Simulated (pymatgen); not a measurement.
# Powder pattern of MnAu₂

MnAu₂ is tetragonal, space group I4/mmm (No. 139). The X-ray powder pattern was calculated from the crystal structure from 0° to 30° for X-rays of 0.4138 Å (kinematic theory, neutral, spherical atoms, the atoms at rest). Lines under 0.5 % of the strongest are left out.

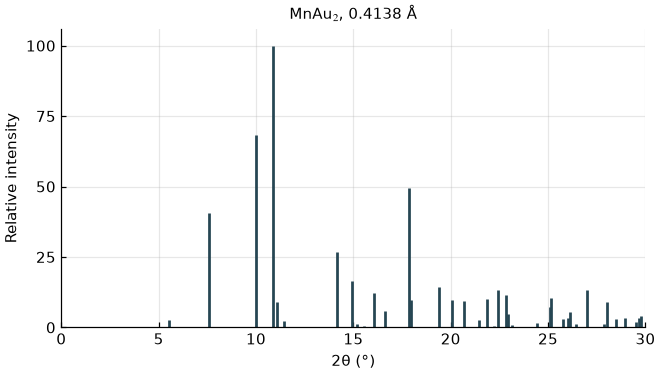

## Exercises

1. (110) stands at 9.98° and (004) at 11.05°. What are a and c of this tetragonal cell?
2. What d belongs to the highest line, at 2θ = 10.89°?
3. Where would the line at 9.98° stand with Cr Kα radiation (2.291 Å)?
4. How many lines reach a fifth of the strongest?

## Answers

1. (110) gives a = d√(h² + k²) = 2.378 × 1.414 = 3.36 Å; (004) gives c = 4d = 4 × 2.148 = 8.59 Å.
2. d = λ / (2 sin θ) = 0.4138 / (2 × sin 5.445°) = 2.180 Å; the planes are (103).
3. The spacing stays at 2.378 Å, so sin θ = 2.291 / (2 × 2.378) = 0.4817 and 2θ = 57.6°.
4. Five: at 7.6°, 10.0°, 10.9°, 14.1° and 17.9°.

Measured cost: 1.3 s on 1 thread of Arm Neoverse V2, shared host (pymatgen, X-ray powder pattern, MnAu2).
